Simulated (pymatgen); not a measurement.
# Simulated X-ray powder pattern of BaCoSO

BaCoSO is orthorhombic, space group Cmcm (No. 63). What is shown is a simulation from the crystal structure: Mo Kα radiation (0.7107 Å), from 1° to 30°, kinematic theory, the atoms at rest. Lines under 0.5 % of the strongest are left out.

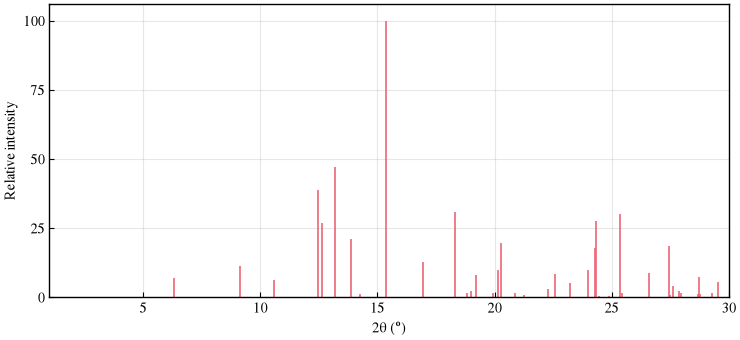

**Where would the line at 24.31° stand with Cu Kα radiation (1.54184 Å)?** The spacing stays at 1.688 Å, so sin θ = 1.54184 / (2 × 1.688) = 0.4567 and 2θ = 54.4°.

**What d belongs to the highest line, at 2θ = 15.37°?** d = λ / (2 sin θ) = 0.7107 / (2 × sin 7.685°) = 2.657 Å; the planes are (131).

Run time: 1.2 s on 1 thread of Arm Neoverse V2, shared host (pymatgen, X-ray powder pattern, BaCoSO).
